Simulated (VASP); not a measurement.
# Dynamics of MoS2 at finite temperature, part 3 of 4

Aim: follow MoS2 in time and read averages from the run. The start is a cell from a database of measured crystal structures.

VASP 6.6.1; PBE, no spin polarisation; plane waves and PAW (Mo, S).

So far. Step 2 (Relax the host): An edge changed by 8 % against the database cell. Without a dispersion term, weakly bound directions of a crystal swell by this much or more. Step 3 (Relax the host again, on a new basis): The run ended after 20 ionic steps, 0.002 eV below its first step, once forces and stress met EDIFFG = -0.02.

**4. Molecular dynamics**

System of this step: MoS2. Symmetry: R3m, No. 160, trigonal system. The conventional cell has a = 3.184 Å, b = 3.184 Å, c = 20.505 Å, α = 90.00°, β = 90.00°, γ = 120.00°. Nearest to Mo lie 6 S at 2.41 Å. S has 3 Mo at 2.41 Å nearest. Nearest to S lie 3 Mo at 2.41 Å. Farther neighbours and most contacts between anions are not listed.

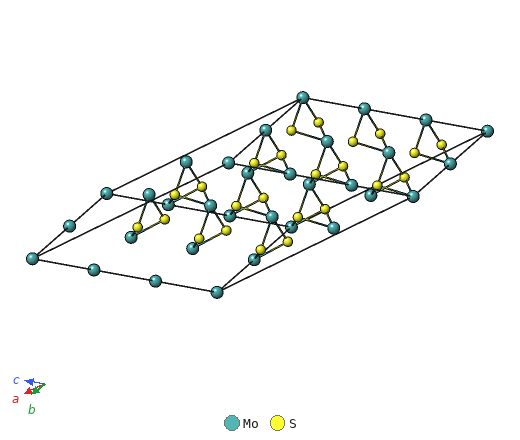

The cell of this step (molybdenum teal, sulfur yellow). Bonds to atoms that aren't drawn are left out. Some periodic images of atoms are drawn too.

Few k-points, a looser threshold and, at fixed cell, a modest cutoff make many steps affordable, at some cost in the accuracy of forces and more in that of pressure. The electronic smearing is set to the highest ionic temperature of the stage, and to no less than 300 K.

INCAR reads:

```
SYSTEM = MoS2
PREC = Normal
ENCUT = 220
EDIFF = 1E-04
NELM = 120
ISMEAR = -1
SIGMA = 0.0603
LREAL = Auto
ALGO = VeryFast
GGA = PE
NBANDS = 136
LASPH = .TRUE.
LWAVE = .FALSE.
LCHARG = .FALSE.
NCORE = 4
IBRION = 0
NSW = 200
POTIM = 2
TEBEG = 700
TEEND = 700
ISYM = 0
ISIF = 2
NELMIN = 4
MAXMIX = 40
NBLOCK = 1
RANDOM_SEED = 816308 0 0
NWRITE = 1
MDALGO = 1
ANDERSEN_PROB = 0.1
```

POSCAR reads:

```
MoS2
1.0
    1.5919225380      2.7572907177     20.5054141416
   -3.1838450760      1.8381938118     13.6702760944
    0.0000000000     -5.5145814351     20.5054141416
Mo S
12 24
Direct
    0.0000582678      0.0000291339      0.0000388452
    0.0000582678      0.0000291339      0.3333721785
    0.0000582678      0.0000291339      0.6667055119
    0.0000582678      0.5000291339      0.0000388452
    0.0000582678      0.5000291339      0.3333721785
    0.0000582678      0.5000291339      0.6667055119
    0.5000582678      0.2500291339      0.0000388452
    0.5000582678      0.2500291339      0.3333721785
    0.5000582678      0.2500291339      0.6667055119
    0.5000582678      0.7500291339      0.0000388452
    0.5000582678      0.7500291339      0.3333721785
    0.5000582678      0.7500291339      0.6667055119
    0.2048294607      0.1024147303      0.1365529738
    0.2048294607      0.1024147303      0.4698863071
    0.2048294606      0.1024147303      0.8032196404
    0.2048294607      0.6024147303      0.1365529738
    0.2048294606      0.6024147303      0.4698863071
    0.2048294606      0.6024147303      0.8032196404
    0.7048294606      0.3524147303      0.1365529738
    0.7048294606      0.3524147303      0.4698863071
    0.7048294606      0.3524147303      0.8032196404
    0.7048294606      0.8524147303      0.1365529738
    0.7048294606      0.8524147303      0.4698863071
    0.7048294607      0.8524147303      0.8032196404
    0.1286122716      0.0643061358      0.0857415144
    0.1286122715      0.0643061358      0.4190748477
    0.1286122716      0.0643061358      0.7524081810
    0.1286122716      0.5643061358      0.0857415144
    0.1286122715      0.5643061358      0.4190748477
    0.1286122716      0.5643061358      0.7524081810
    0.6286122716      0.3143061358      0.0857415144
    0.6286122716      0.3143061358      0.4190748477
    0.6286122716      0.3143061358      0.7524081810
    0.6286122716      0.8143061358      0.0857415144
    0.6286122716      0.8143061358      0.4190748477
    0.6286122716      0.8143061358      0.7524081810
```

KPOINTS reads:

```
Automatic mesh
0
Gamma
1 1 1
0 0 0
```

Potentials, in the order of the species: Mo and S (PBE family, release 64).

Launch:

```sh
mpirun -np 4 vasp_gam
```

The log of the run:

```text
[banner, memory and clock lines left out]
running    4 mpi-ranks, on    1 nodes
 distrk:  each k-point on    4 cores,    1 groups
 distr:  one band on    4 cores,    1 groups

 POSCAR found type information on POSCAR MoS
 POSCAR found :  2 types and      36 ions
 LDA part: xc-table for (Slater+PW92), standard interpolation
 POSCAR, INCAR and KPOINTS ok, starting setup
 FFT: planning ... GRIDC
 FFT: planning ... GRID_SOFT
 FFT: planning ... GRID
 WAVECAR not read
 prediction of wavefunctions initialized - no I/O
 entering main loop
       N       E                     dE             d eps       ncg     rms          rms(c)
RMM:   1     0.208420396992E+04    0.20842E+04   -0.49173E+04   136   0.629E+02
RMM:   2     0.578111224648E+03   -0.15061E+04   -0.15607E+04   136   0.207E+02
RMM:   3     0.145686973509E+03   -0.43242E+03   -0.49916E+03   136   0.122E+02
RMM:   4    -0.637152930026E+02   -0.20940E+03   -0.18798E+03   136   0.857E+01
RMM:   5    -0.163495372226E+03   -0.99780E+02   -0.90997E+02   136   0.537E+01
RMM:   6    -0.220153167877E+03   -0.56658E+02   -0.48516E+02   136   0.402E+01
RMM:   7    -0.248738041185E+03   -0.28585E+02   -0.26681E+02   136   0.266E+01
RMM:   8    -0.263822579263E+03   -0.15085E+02   -0.14206E+02   136   0.197E+01
RMM:   9    -0.279369133149E+03   -0.15547E+02   -0.15407E+02   336   0.132E+01
RMM:  10    -0.280362968976E+03   -0.99384E+00   -0.16822E+01   347   0.405E+00
RMM:  11    -0.280446803369E+03   -0.83834E-01   -0.10091E+00   337   0.117E+00
RMM:  12    -0.280467487659E+03   -0.20684E-01   -0.21452E-01   345   0.454E-01    0.921E+01
RMM:  13    -0.266896386326E+03    0.13571E+02   -0.13068E+02   487   0.165E+01    0.391E+01
RMM:  14    -0.263690552966E+03    0.32058E+01   -0.43261E+01   465   0.852E+00    0.238E+01
RMM:  15    -0.261680801064E+03    0.20098E+01   -0.82969E+00   407   0.457E+00    0.200E+00
RMM:  16    -0.261669023204E+03    0.11778E-01   -0.40987E-01   292   0.110E+00    0.137E+00
RMM:  17    -0.261644129581E+03    0.24894E-01   -0.70289E-02   275   0.578E-01    0.517E-01
RMM:  18    -0.261646404524E+03   -0.22749E-02   -0.34453E-02   294   0.339E-01    0.267E-01
RMM:  19    -0.261647311477E+03   -0.90695E-03   -0.93403E-03   320   0.170E-01    0.256E-01
RMM:  20    -0.261647329185E+03   -0.17708E-04   -0.26074E-03   303   0.911E-02    0.125E-01
RMM:  21    -0.261647460889E+03   -0.13170E-03   -0.99348E-04   271   0.529E-02    0.555E-02
RMM:  22    -0.261647483216E+03   -0.22327E-04   -0.17299E-04   168   0.256E-02
      1 T=   700. E= -.25848059E+03 F= -.26164748E+03 E0= -.26164748E+03  EK= 0.31669E+01 SP= 0.00E+00 SK= 0.00E+00
 bond charge predicted
       N       E                     dE             d eps       ncg     rms          rms(c)
RMM:   1    -0.261516527661E+03    0.13093E+00   -0.72983E+00   272   0.550E+00    0.146E+00
RMM:   2    -0.261587865871E+03   -0.71338E-01   -0.91535E-01   272   0.229E+00    0.519E-01
RMM:   3    -0.261604735828E+03   -0.16870E-01   -0.18288E-01   292   0.864E-01    0.659E-01
RMM:   4    -0.261606724710E+03   -0.19889E-02   -0.41930E-02   319   0.392E-01    0.597E-01
RMM:   5    -0.261602986580E+03    0.37381E-02   -0.15954E-02   272   0.229E-01    0.216E-01
RMM:   6    -0.261605773950E+03   -0.27874E-02   -0.16605E-02   272   0.220E-01    0.264E-01
RMM:   7    -0.261604454619E+03    0.13193E-02   -0.15901E-03   271   0.102E-01    0.190E-01
RMM:   8    -0.261603193705E+03    0.12609E-02   -0.27558E-03   271   0.872E-02    0.761E-02
RMM:   9    -0.261603132455E+03    0.61250E-04   -0.15857E-03   270   0.699E-02    0.251E-02
RMM:  10    -0.261603150593E+03   -0.18138E-04   -0.21830E-04   176   0.309E-02
      2 T=   585. E= -.25895648E+03 F= -.26160315E+03 E0= -.26160315E+03  EK= 0.26467E+01 SP= 0.00E+00 SK= 0.00E+00
[... from here on, the cycles between the ionic steps are left out ...]
      4 T=   569. E= -.25877771E+03 F= -.26135412E+03 E0= -.26135412E+03  EK= 0.25764E+01 SP= 0.00E+00 SK= 0.00E+00
      7 T=   502. E= -.25837496E+03 F= -.26064832E+03 E0= -.26064832E+03  EK= 0.22734E+01 SP= 0.00E+00 SK= 0.00E+00
     10 T=   471. E= -.25769540E+03 F= -.25982448E+03 E0= -.25982448E+03  EK= 0.21291E+01 SP= 0.00E+00 SK= 0.00E+00
     13 T=   378. E= -.25750257E+03 F= -.25921069E+03 E0= -.25921069E+03  EK= 0.17081E+01 SP= 0.00E+00 SK= 0.00E+00
     16 T=   431. E= -.25695688E+03 F= -.25890750E+03 E0= -.25890750E+03  EK= 0.19506E+01 SP= 0.00E+00 SK= 0.00E+00
     19 T=   430. E= -.25682454E+03 F= -.25876827E+03 E0= -.25876827E+03  EK= 0.19437E+01 SP= 0.00E+00 SK= 0.00E+00
     22 T=   496. E= -.25651264E+03 F= -.25875730E+03 E0= -.25875730E+03  EK= 0.22447E+01 SP= 0.00E+00 SK= 0.00E+00
     25 T=   505. E= -.25661317E+03 F= -.25889780E+03 E0= -.25889780E+03  EK= 0.22846E+01 SP= 0.00E+00 SK= 0.00E+00
     28 T=   584. E= -.25646940E+03 F= -.25911253E+03 E0= -.25911253E+03  EK= 0.26431E+01 SP= 0.00E+00 SK= 0.00E+00
     31 T=   687. E= -.25610640E+03 F= -.25921591E+03 E0= -.25921591E+03  EK= 0.31095E+01 SP= 0.00E+00 SK= 0.00E+00
     34 T=   588. E= -.25641626E+03 F= -.25907787E+03 E0= -.25907787E+03  EK= 0.26616E+01 SP= 0.00E+00 SK= 0.00E+00
     37 T=   504. E= -.25631016E+03 F= -.25859168E+03 E0= -.25859168E+03  EK= 0.22815E+01 SP= 0.00E+00 SK= 0.00E+00
     40 T=   558. E= -.25602788E+03 F= -.25855293E+03 E0= -.25855293E+03  EK= 0.25250E+01 SP= 0.00E+00 SK= 0.00E+00
     43 T=   623. E= -.25591608E+03 F= -.25873318E+03 E0= -.25873318E+03  EK= 0.28171E+01 SP= 0.00E+00 SK= 0.00E+00
     46 T=   708. E= -.25557577E+03 F= -.25878070E+03 E0= -.25878070E+03  EK= 0.32049E+01 SP= 0.00E+00 SK= 0.00E+00
     49 T=   645. E= -.25588683E+03 F= -.25880436E+03 E0= -.25880436E+03  EK= 0.29175E+01 SP= 0.00E+00 SK= 0.00E+00
     52 T=   704. E= -.25564628E+03 F= -.25883188E+03 E0= -.25883188E+03  EK= 0.31856E+01 SP= 0.00E+00 SK= 0.00E+00
     55 T=   700. E= -.25565470E+03 F= -.25882324E+03 E0= -.25882324E+03  EK= 0.31685E+01 SP= 0.00E+00 SK= 0.00E+00
     58 T=   634. E= -.25590895E+03 F= -.25877543E+03 E0= -.25877543E+03  EK= 0.28665E+01 SP= 0.00E+00 SK= 0.00E+00
     61 T=   633. E= -.25581561E+03 F= -.25868148E+03 E0= -.25868148E+03  EK= 0.28659E+01 SP= 0.00E+00 SK= 0.00E+00
     64 T=   590. E= -.25578218E+03 F= -.25845266E+03 E0= -.25845266E+03  EK= 0.26705E+01 SP= 0.00E+00 SK= 0.00E+00
     67 T=   507. E= -.25609552E+03 F= -.25839063E+03 E0= -.25839063E+03  EK= 0.22951E+01 SP= 0.00E+00 SK= 0.00E+00
     70 T=   519. E= -.25607640E+03 F= -.25842562E+03 E0= -.25842562E+03  EK= 0.23492E+01 SP= 0.00E+00 SK= 0.00E+00
     73 T=   472. E= -.25630141E+03 F= -.25843796E+03 E0= -.25843796E+03  EK= 0.21365E+01 SP= 0.00E+00 SK= 0.00E+00
     76 T=   487. E= -.25635260E+03 F= -.25855445E+03 E0= -.25855444E+03  EK= 0.22019E+01 SP= 0.00E+00 SK= 0.00E+00
     79 T=   518. E= -.25627303E+03 F= -.25861433E+03 E0= -.25861433E+03  EK= 0.23413E+01 SP= 0.00E+00 SK= 0.00E+00
     82 T=   624. E= -.25569630E+03 F= -.25852054E+03 E0= -.25852054E+03  EK= 0.28242E+01 SP= 0.00E+00 SK= 0.00E+00
     85 T=   556. E= -.25576377E+03 F= -.25827854E+03 E0= -.25827853E+03  EK= 0.25148E+01 SP= 0.00E+00 SK= 0.00E+00
     88 T=   561. E= -.25558264E+03 F= -.25811986E+03 E0= -.25811986E+03  EK= 0.25372E+01 SP= 0.00E+00 SK= 0.00E+00
     91 T=   571. E= -.25547324E+03 F= -.25805784E+03 E0= -.25805784E+03  EK= 0.25846E+01 SP= 0.00E+00 SK= 0.00E+00
     94 T=   619. E= -.25542421E+03 F= -.25822386E+03 E0= -.25822386E+03  EK= 0.27996E+01 SP= 0.00E+00 SK= 0.00E+00
     97 T=   726. E= -.25516583E+03 F= -.25845254E+03 E0= -.25845254E+03  EK= 0.32867E+01 SP= 0.00E+00 SK= 0.00E+00
    100 T=   762. E= -.25482766E+03 F= -.25827679E+03 E0= -.25827679E+03  EK= 0.34491E+01 SP= 0.00E+00 SK= 0.00E+00
    103 T=   636. E= -.25510574E+03 F= -.25798146E+03 E0= -.25798146E+03  EK= 0.28757E+01 SP= 0.00E+00 SK= 0.00E+00
    106 T=   507. E= -.25533399E+03 F= -.25762685E+03 E0= -.25762685E+03  EK= 0.22929E+01 SP= 0.00E+00 SK= 0.00E+00
    109 T=   590. E= -.25502168E+03 F= -.25769141E+03 E0= -.25769141E+03  EK= 0.26697E+01 SP= 0.00E+00 SK= 0.00E+00
    112 T=   713. E= -.25493051E+03 F= -.25815445E+03 E0= -.25815445E+03  EK= 0.32239E+01 SP= 0.00E+00 SK= 0.00E+00
    115 T=   706. E= -.25537841E+03 F= -.25857050E+03 E0= -.25857050E+03  EK= 0.31921E+01 SP= 0.00E+00 SK= 0.00E+00
    118 T=   764. E= -.25524708E+03 F= -.25870332E+03 E0= -.25870331E+03  EK= 0.34562E+01 SP= 0.00E+00 SK= 0.00E+00
    121 T=   726. E= -.25548025E+03 F= -.25876569E+03 E0= -.25876569E+03  EK= 0.32854E+01 SP= 0.00E+00 SK= 0.00E+00
    124 T=   634. E= -.25558167E+03 F= -.25844843E+03 E0= -.25844843E+03  EK= 0.28668E+01 SP= 0.00E+00 SK= 0.00E+00
    127 T=   521. E= -.25583391E+03 F= -.25819207E+03 E0= -.25819207E+03  EK= 0.23582E+01 SP= 0.00E+00 SK= 0.00E+00
    130 T=   502. E= -.25592485E+03 F= -.25819775E+03 E0= -.25819775E+03  EK= 0.22729E+01 SP= 0.00E+00 SK= 0.00E+00
    133 T=   687. E= -.25532355E+03 F= -.25843177E+03 E0= -.25843177E+03  EK= 0.31082E+01 SP= 0.00E+00 SK= 0.00E+00
    136 T=   600. E= -.25583099E+03 F= -.25854356E+03 E0= -.25854356E+03  EK= 0.27126E+01 SP= 0.00E+00 SK= 0.00E+00
    139 T=   538. E= -.25604913E+03 F= -.25848479E+03 E0= -.25848478E+03  EK= 0.24357E+01 SP= 0.00E+00 SK= 0.00E+00
    142 T=   479. E= -.25621247E+03 F= -.25837793E+03 E0= -.25837793E+03  EK= 0.21655E+01 SP= 0.00E+00 SK= 0.00E+00
    145 T=   517. E= -.25607664E+03 F= -.25841620E+03 E0= -.25841620E+03  EK= 0.23396E+01 SP= 0.00E+00 SK= 0.00E+00
    148 T=   571. E= -.25578565E+03 F= -.25836725E+03 E0= -.25836724E+03  EK= 0.25816E+01 SP= 0.00E+00 SK= 0.00E+00
    151 T=   564. E= -.25573089E+03 F= -.25828350E+03 E0= -.25828350E+03  EK= 0.25526E+01 SP= 0.00E+00 SK= 0.00E+00
    154 T=   675. E= -.25540159E+03 F= -.25845384E+03 E0= -.25845384E+03  EK= 0.30522E+01 SP= 0.00E+00 SK= 0.00E+00
    157 T=   761. E= -.25513131E+03 F= -.25857486E+03 E0= -.25857486E+03  EK= 0.34436E+01 SP= 0.00E+00 SK= 0.00E+00
    160 T=   708. E= -.25514914E+03 F= -.25835006E+03 E0= -.25835006E+03  EK= 0.32009E+01 SP= 0.00E+00 SK= 0.00E+00
    163 T=   605. E= -.25544301E+03 F= -.25818166E+03 E0= -.25818165E+03  EK= 0.27386E+01 SP= 0.00E+00 SK= 0.00E+00
    166 T=   676. E= -.25528891E+03 F= -.25834854E+03 E0= -.25834854E+03  EK= 0.30596E+01 SP= 0.00E+00 SK= 0.00E+00
    169 T=   845. E= -.25491154E+03 F= -.25873312E+03 E0= -.25873312E+03  EK= 0.38216E+01 SP= 0.00E+00 SK= 0.00E+00
    172 T=   755. E= -.25553850E+03 F= -.25895297E+03 E0= -.25895297E+03  EK= 0.34145E+01 SP= 0.00E+00 SK= 0.00E+00
    175 T=   659. E= -.25595420E+03 F= -.25893527E+03 E0= -.25893527E+03  EK= 0.29811E+01 SP= 0.00E+00 SK= 0.00E+00
    178 T=   697. E= -.25582946E+03 F= -.25898458E+03 E0= -.25898458E+03  EK= 0.31551E+01 SP= 0.00E+00 SK= 0.00E+00
    181 T=   718. E= -.25572637E+03 F= -.25897244E+03 E0= -.25897244E+03  EK= 0.32461E+01 SP= 0.00E+00 SK= 0.00E+00
    184 T=   647. E= -.25592507E+03 F= -.25885273E+03 E0= -.25885273E+03  EK= 0.29277E+01 SP= 0.00E+00 SK= 0.00E+00
    187 T=   726. E= -.25535863E+03 F= -.25864541E+03 E0= -.25864541E+03  EK= 0.32868E+01 SP= 0.00E+00 SK= 0.00E+00
    190 T=   682. E= -.25531098E+03 F= -.25839542E+03 E0= -.25839542E+03  EK= 0.30844E+01 SP= 0.00E+00 SK= 0.00E+00
    193 T=   599. E= -.25551293E+03 F= -.25822409E+03 E0= -.25822409E+03  EK= 0.27112E+01 SP= 0.00E+00 SK= 0.00E+00
    196 T=   623. E= -.25541717E+03 F= -.25823447E+03 E0= -.25823447E+03  EK= 0.28173E+01 SP= 0.00E+00 SK= 0.00E+00
    199 T=   687. E= -.25533733E+03 F= -.25844586E+03 E0= -.25844585E+03  EK= 0.31085E+01 SP= 0.00E+00 SK= 0.00E+00
 bond charge predicted
 prediction of wavefunctions
       N       E                     dE             d eps       ncg     rms          rms(c)
RMM:   1    -0.258442817358E+03    0.30249E-02   -0.40910E+00   272   0.429E+00    0.103E+00
RMM:   2    -0.258475485129E+03   -0.32668E-01   -0.36639E-01   272   0.150E+00    0.537E-01
RMM:   3    -0.258479659826E+03   -0.41747E-02   -0.83028E-02   275   0.594E-01    0.512E-01
RMM:   4    -0.258480712222E+03   -0.10524E-02   -0.24473E-02   311   0.302E-01    0.454E-01
RMM:   5    -0.258478574828E+03    0.21374E-02   -0.11770E-02   272   0.191E-01    0.160E-01
RMM:   6    -0.258478912477E+03   -0.33765E-03   -0.44448E-03   277   0.127E-01    0.140E-01
RMM:   7    -0.258478505797E+03    0.40668E-03   -0.85663E-04   260   0.602E-02    0.648E-02
RMM:   8    -0.258478407116E+03    0.98681E-04   -0.83463E-04   253   0.484E-02
    200 T=   746. E= -.25510259E+03 F= -.25847841E+03 E0= -.25847841E+03  EK= 0.33758E+01 SP= 0.00E+00 SK= 0.00E+00
 bond charge predicted
 prediction of wavefunctions
 wavefunctions rotated
```

The job ended after 2.1 h (4 MPI ranks of AMD EPYC 7R43, shared host; peak memory 1.6 GiB).

OUTCAR, selected parts (step 4):

```text
 Found      1 irreducible k-points:

   k-points           NKPTS =      1   k-points in BZ     NKDIM =      1   number of bands    NBANDS=    136

   dimension x,y,z NGX =    80 NGY =   54 NGZ =   80
   dimension x,y,z NGXF=   160 NGYF=  108 NGZF=  160

   ENCUT  =  220.0 eV  16.17 Ry    4.02 a.u.  25.10 17.12 25.68*2*pi/ulx,y,z

   NELECT =     216.0000    total number of electrons

 E-fermi :   4.7325

 k-point     1 :       0.0000    0.0000    0.0000
  band No.  band energies     occupation
    ...
    104       3.5273      2.00000
    105       3.5813      2.00000
    106       3.6780      2.00000
    107       3.7296      2.00000
    108       3.8620      2.00000
    109       5.5990      0.00000
    110       5.7589      0.00000
    111       5.8324      0.00000
    112       5.9302      0.00000
    113       5.9853      0.00000
    ...

  Total      -18.1042282    -17.4277563    -28.4313048      2.2846951     -2.3350621     -5.1117054
  in kB      -40.2835352    -38.7783244    -63.2622087      5.0836519     -5.1957230    -11.3740040
  external PRESSURE =     -47.4413561 kB  Pullay stress =       0.0000000 kB

  energy-cutoff  :      220.00
  volume of cell :      720.05
      direct lattice vectors                 reciprocal lattice vectors
     1.591922538  2.757290718 20.505414142     0.157042817  0.090668713  0.024383804
    -3.183845076  1.838193812 13.670276094    -0.235564226  0.045334356  0.012191902
     0.000000000 -5.514581435 20.505414142     0.000000000 -0.120891617  0.016255869

 POSITION                                       TOTAL-FORCE (eV/Angst)
 -----------------------------------------------------------------------------------
      1.51349      2.70595     20.62851         3.477308      0.817924     -0.736184
      1.54398      0.97197     27.41006         0.736706     -1.214644     -1.501528
      1.56297     -0.92646     34.20133         0.525005      1.769969      0.563663
     -1.53093     -4.53650     27.28567        -0.971504      0.113296      0.017267
     -1.48731     -0.90411     13.62517        -2.007088     -0.138605      0.336368
     -0.14627     -0.08572     41.08928         1.818123      1.325128     -0.555786
     -0.02253      1.81058     13.62468         1.289932      0.825592      1.414885
     -0.06767     -0.00332     20.47925         1.837187     -1.003282      0.624343
      0.13610     -1.84484     27.33996        -2.229058     -0.307464      0.486489
     -1.52710     -2.71071     40.88310        -1.743658     -0.729151      2.362381
     -1.61742      1.00254     27.34630         1.497660     -1.832425      0.766161
     -1.62946     -1.02391     34.14318         0.242590      1.197575      0.500569
     -0.01404      0.06040      8.36191         0.620784      0.325634     -0.220607
      0.04282     -1.69073     15.29712        -0.355113     -1.013679     -0.720279
      0.04922     -3.74603     22.06715        -1.171731      0.978218      0.931585
     -1.59827      0.98709     15.24912         0.566493     -1.133093      0.061900
     -1.57790     -0.86882     22.09720        -0.713022     -0.527544     -0.187163
     -1.52253     -2.66021     28.96619        -0.225268     -0.579326     -1.336235
     -0.00757      1.85323     22.10034        -1.283030     -0.781642      0.390439
     -0.02807     -0.03640     28.96362         0.131158      0.523855     -0.683175
      0.03907     -1.77832     35.81682        -0.604406     -1.074051     -1.004390
     -1.41875      2.78112     28.93527        -1.201274      0.683339     -0.810746
     -1.50737      0.83059     35.63935        -0.571624      0.792350     -0.165397
     -1.65283     -1.04330     42.75128         0.457857      0.458035     -1.745899
     -0.00732     -0.03124      5.20996         0.305441      0.261034      0.336424
      0.09947     -1.81802     12.09302        -0.678382     -0.297230      0.080221
     -0.11561     -3.76367     19.02987        -0.062816      0.290485     -0.232280
     -1.64099      0.94289     12.10343         0.065242     -0.163570      0.196369
     -1.61018     -0.93608     18.90825        -0.636990     -0.126633      1.147347
     -1.62458     -2.57595     25.77488         0.749721     -1.257934      0.224512
      0.18197      1.83498     19.09408        -2.147492     -0.593840     -3.242205
     -0.06604     -0.02278     25.79358         0.888734      0.711664      0.408006
     -0.08337     -1.84810     32.64461         1.065885     -0.382704     -0.645428
     -1.58884      2.68247     25.71516         0.091135      1.427089      0.309302
     -1.60445      0.84192     32.50114         0.113875      0.361550      1.352117
     -1.58270     -0.93456     39.26758         0.140462      0.306486      1.248853
 -----------------------------------------------------------------------------------
    total drift:                                0.018841      0.012406     -0.028103

  FREE ENERGIE OF THE ION-ELECTRON SYSTEM (eV)
  ---------------------------------------------------
  free  energy   TOTEN  =      -258.4784071157 eV

  energy  without entropy=     -258.4784047158  energy(sigma->0) =     -258.47840592

[... 3 further parts left out ...]
```

[end of part 3 of 4]

[Lines on the potential files, build, host, timing and source positions are cut from VASP's logs without a mark.]

[Logs are printed without paths, hosts, clocks, repeated set-up lines and the standing remarks that a program may print on its own settings, such as how far it seeks lower states.]

[Hosts, paths, dates, database ids (printed as entryN), source tags and the programs' standing remarks are cut or masked in the printed files.]

[Runs that stopped without an error message from VASP are left out.]
